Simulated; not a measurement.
# Dielectric-response calculation, with input and output: MgS

- system: MgS (Fm-3m, 2 atoms in the cell)
- method: DFT, PBE, plane-wave PAW, default files, scalar-relativistic, no spin polarisation

It belongs to a series of runs on one base structure; here: electronic dielectric tensor.

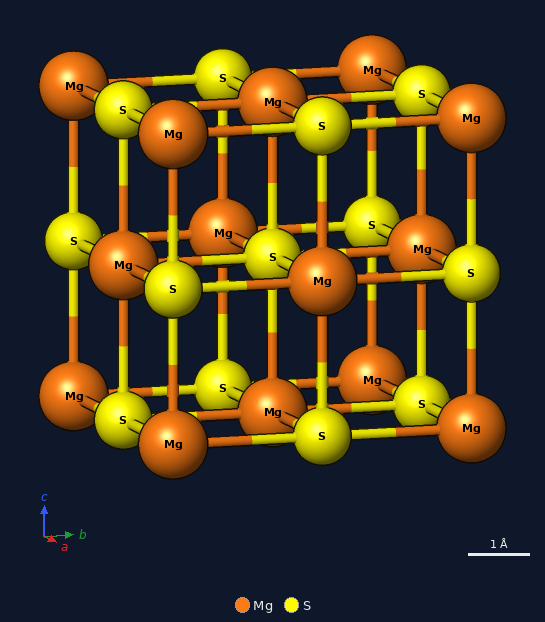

*The input geometry (ball-and-stick view of the cell 4 times as large as that of the calculation, set on its symmetry axes, seen slightly off an axis).*

Near neighbours in the crystal (not all of them lie inside the picture): Mg has 6 S at 2.60 Å; S has 6 Mg at 2.60 Å.

### Input file
```yaml
crystal:
  lattice:
    - [0.0, 2.60165, 2.60165]
    - [2.60165, 0.0, 2.60165]
    - [2.60165, 2.60165, 0.0]
  atoms:
    - { symbol: Mg, position: [0.0, 0.0, 0.0] }
    - { symbol: S, position: [0.5, 0.5, 0.5] }
kpoints:
  mp_grid: { grid: [9, 9, 9] }
scf:
  occupations: { method: fixed }
hamiltonian:
  xc: pbe
  pseudopotentials: { kind: paw }
output:
  forces: true
dielectric:
  field_mesh: kpoints
```

Machine: 1 thread of Arm Neoverse V2, 24 GiB of memory available, shared host.

Run as:
```bash
dft run input.yaml --threads 1 --pin off --max-ram 2560MiB --backend cpu --events-out ev --progress --plain --runs-dir out
```

### The program's output
```
Engine: dft, aarch64-unknown-linux-gnu
Pseudopotentials: kind: paw
Pseudopotential: Mg, paw, valence charge 10, recommended cutoff 420 eV (normal), Mg.paw
Pseudopotential: S, paw, valence charge 6, recommended cutoff 420 eV (normal), S.paw
Functional definition: PBE
  parameter kappa = 0.804
  parameter beta = 0.06672455060314922
  exchange = pbe_x(kappa = kappa, mu = beta*pi^2/3)
  correlation = pbe_c(beta = beta)
Crystal: 2 atoms, lattice volume = 35.219 Å³
Basis set: ecut = 420 eV, 701 PW (Γ), exchange–correlation on 50×50×50 points (8 copies of the dense FFT grid, shifted against one another)
Bands: 12, of which v1, the nominal top of the filled ones, is band 8 counted from 1 (7 counted from 0)
Symmetry: 48 space group operations
k-points: 75 of 729 (irreducible under 8 space group operations, time reversal used)
Non-local potential: Mg, projectors of the file, l = 0: 3, l = 1: 2, l = 2: 1
Non-local potential: S, projectors of the file, l = 0: 2, l = 1: 2, l = 2: 2
PAW form: soft (Blöchl's): semilocal exchange-correlation on the pseudo side does not see the compensation charge
PAW one-centre angular grid: Mg, 110 points (default); XC on 64 Gauss nodes
PAW one-centre angular grid: S, 110 points (default); XC on 64 Gauss nodes
Initial density: superposition of atomic densities (neutral atoms: chi_scale 0, normalization atom), corrected by the library's trained network
Initial wavefunctions: pseudopotential atomic-orbital guess
Functional: x = pbe(κ = 0.804, μ = 0.2195149727645171), c = pbe(β = 0.06672455060314922)
SCF iter   1: F=—  HF=-2828.747210 eV  |F-HF|=—  |Δ(HF+E_count)|=         —  Δρ=4.19e-4  dr2=4.31e-5  ethr=1.77e-3  ⟨swp⟩=5.6  Hψ=4893  notcnv=0  defer=134
preconditioner: auto → none  [insulator: Δε(μ)=2.912 eV  Ē_g=11.749 eV  n_scr=8 (ndim 8)  ℏωp=17.7 eV  f_vac=0.000  ε∞_Penn≈3.3]
SCF iter   2: F=—  HF=-2828.746960 eV  |F-HF|=—  |Δ(HF+E_count)|=   2.50e-4  Δρ=3.25e-4  dr2=4.97e-5  ethr=2.70e-7  ⟨swp⟩=3.0  Hψ=2383  notcnv=0  defer=145
SCF iter   3: F=—  HF=-2828.746975 eV  |F-HF|=—  |Δ(HF+E_count)|=   1.53e-5  Δρ=1.29e-4  dr2=4.73e-6  ethr=2.70e-7  ⟨swp⟩=2.0  Hψ=1193  notcnv=0  defer=139
SCF iter   4: F=—  HF=-2828.746980 eV  |F-HF|=—  |Δ(HF+E_count)|=   4.70e-6  Δρ=6.42e-5  dr2=1.95e-6  ethr=2.95e-8  ⟨swp⟩=2.0  Hψ=1431  notcnv=0  defer=2
SCF iter   5: F=—  HF=-2828.746979 eV  |F-HF|=—  |Δ(HF+E_count)|=   9.28e-7  Δρ=3.37e-5  dr2=6.40e-7  ethr=1.22e-8  ⟨swp⟩=1.0  Hψ=900  notcnv=0
SCF iter   6: F=—  HF=-2828.746979 eV  |F-HF|=—  |Δ(HF+E_count)|=   2.03e-7  Δρ=1.15e-5  dr2=7.50e-8  ethr=4.00e-9  ⟨swp⟩=2.1  Hψ=1042  notcnv=0
SCF iter   7: F=—  HF=-2828.746979 eV  |F-HF|=—  |Δ(HF+E_count)|=   2.62e-8  Δρ=1.97e-6  dr2=2.27e-9  ethr=4.69e-10  ⟨swp⟩=2.0  Hψ=1131  notcnv=0
SCF iter   8: F=-2828.746979 eV  HF=-2828.746979 eV  |F-HF|=6.46e-11  |Δ(HF+E_count)|=  7.23e-10  Δρ=3.88e-7  dr2=9.04e-11  ethr=1.00e-12  ⟨swp⟩=5.3  Hψ=4558  notcnv=0
SCF 1 converged in 8 iterations: F = -2828.746979 eV  dr2 = 9.04e-11
  greatest PAW one-centre occupation: 1.000 electrons in one spin orbital (limit 2), on the Mg atom at site 0 (counted from 0), in its partial waves of l = 0
```

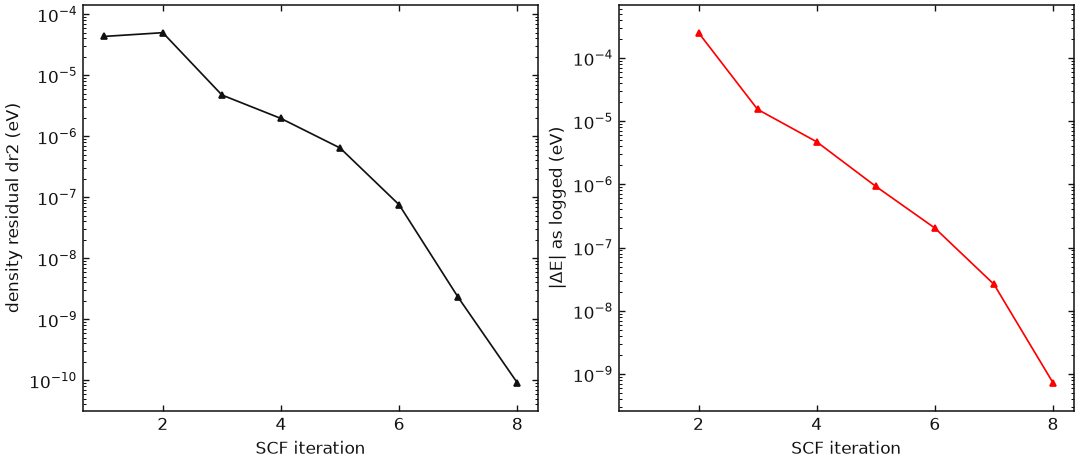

*Convergence of the self-consistent field: density residual dr2 and size of the energy change against the SCF iteration.*

The residual falls almost steadily, with no more than small rises.

```
NSCF: frozen V_eff on 5 k-points
DFPT response loops at Γ: preconditioner auto → none (the input reference at scf.mixing.eps_inf says where Resta's filter doesn't serve); β = 0.50; Broyden in place of MSR1
SCF converged after 8 iterations
Free energy (F): -2828.746979 eV
Harris-Foulkes:  -2828.746979 eV  (|F-HF|=6.46e-11)
Internal energy: -2828.746979 eV  (E = F + TS)
E sigma→0 (E₀):  -2828.746979 eV
Fermi energy:    6.388813 eV
--- Per-component energies (eV) ---
  E_band       = -331.813927
  E_kinetic    = 185.285443
  E_local      = -1665.924846  (includes V_loc(G=0)·N_el)
  E_nonlocal   = 123.411150
  E_hartree    = 593.042891
  E_xc         = -127.744878
  E_vxc        = -127.036394  (∫ρ·V_xc dr)
  E_paw        = -893.076717  (= ΣΔE_a)
  E_vpaw       = -33.635042  (= ΣTr[D̂ρ^β])
  E_aug_tail   = -0.000002  (compensation charges beyond the density's cutoff)
  E_ewald      = -1043.740020
  E_smearing   = -0.000000  (= −TS)
  E_closure    = -0.000000  (closes the sum)
  Σ components = -2828.746979   (vs F -2828.746979, Δ=0.00e0)
--- Forces (eV/Å), atoms counted from 1 ---
  atom   1  Mg    -0.00000000     0.00000000    -0.00000000
  atom   2  S      0.00000000    -0.00000000    -0.00000000
  max |Σ_I F_I| component: 2.48e-30 eV/Å
--- Band table (eV; the first three rows and the last of 75) ---
  k-point 0: bands = ["-68.3297", "-35.0813", "-35.0813", "-35.0813", "-6.2770", "6.3888", "6.3888", "6.3888", "10.1110", "14.3053", "14.3053", "14.3053"]
  k-point 1: bands = ["-68.3297", "-35.0821", "-35.0814", "-35.0814", "-6.1563", "5.5259", "6.3076", "6.3076", "10.7910", "14.0253", "14.5193", "14.5193"]
  k-point 2: bands = ["-68.3296", "-35.0840", "-35.0817", "-35.0817", "-5.8218", "3.9712", "6.1188", "6.1188", "11.3632", "14.3463", "14.3463", "14.3816"]
  k-point 74: bands = ["-68.3293", "-35.0859", "-35.0851", "-35.0836", "-4.5904", "2.8553", "3.4225", "4.2818", "11.5714", "13.7516", "14.0749", "15.4917"]
--- Dielectric response (ions clamped): 1 representative field direction + reference, on 75 of 729 k-points (Σ response iterations 7) ---
  k mesh reduced under 8 symmetry operations, with k and −k counted as one. Each operation leaves every solved perturbation unchanged. A smaller set is not considered because the run solves the response to a homogeneous field
  ε∞ (high-frequency dielectric tensor):
        5.404262    -0.000000     0.000000
        0.000000     5.404262    -0.000000
        0.000000    -0.000000     5.404262
  Born effective charges Z* (e; rows j = field, columns β = displacement):
    site 0:
         2.33120    0.00000   -0.00000
        -0.00000    2.33120   -0.00000
         0.00000    0.00000    2.33120
    site 1:
        -2.33120   -0.00000    0.00000
         0.00000   -2.33120    0.00000
         0.00000   -0.00000   -2.33120
  Z* charge neutrality: 4.313e-6 e pre-enforcement
  k-mesh period / interband length: 33.1 Å / 1.99 Å = 16.62 at k = (0.0000, 0.0000, 0.0000), direct gap 3.722 eV — 14 or more, which is no proof of convergence
```

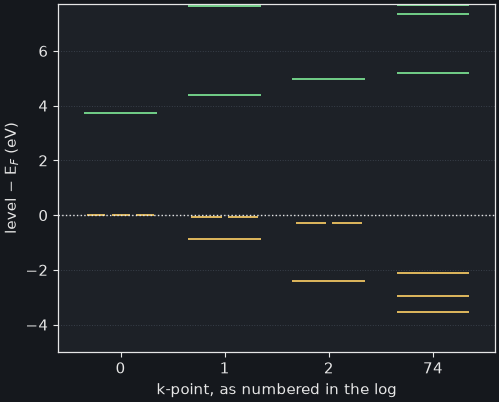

*Kohn–Sham levels near the Fermi level (dotted) at the few k-points that the log prints; levels within 0.02 eV of each other stand side by side.*

Among these points the highest filled and lowest empty levels are 3.72 eV apart; the gap on the full mesh, 2.92 eV, has an edge at a point that isn't printed.

### Key numbers

- outcome: converged
- space group (tolerance 0.01 Å): Fm-3m (225)
- electrons treated: 16
- free energy: −2828.7470 eV
- Fermi energy: 6.389 eV
- gap on the k-point mesh: 2.92 eV
- largest force (length of the vector): under 0.001 eV/Å
- ε∞ (xx, yy, zz): 5.40, 5.40, 5.40
- Born charges (mean of the diagonal): Mg1 (2.33 e); S2 (−2.33 e)
- wall time: 7.5 s
- peak memory: 0.34 GiB
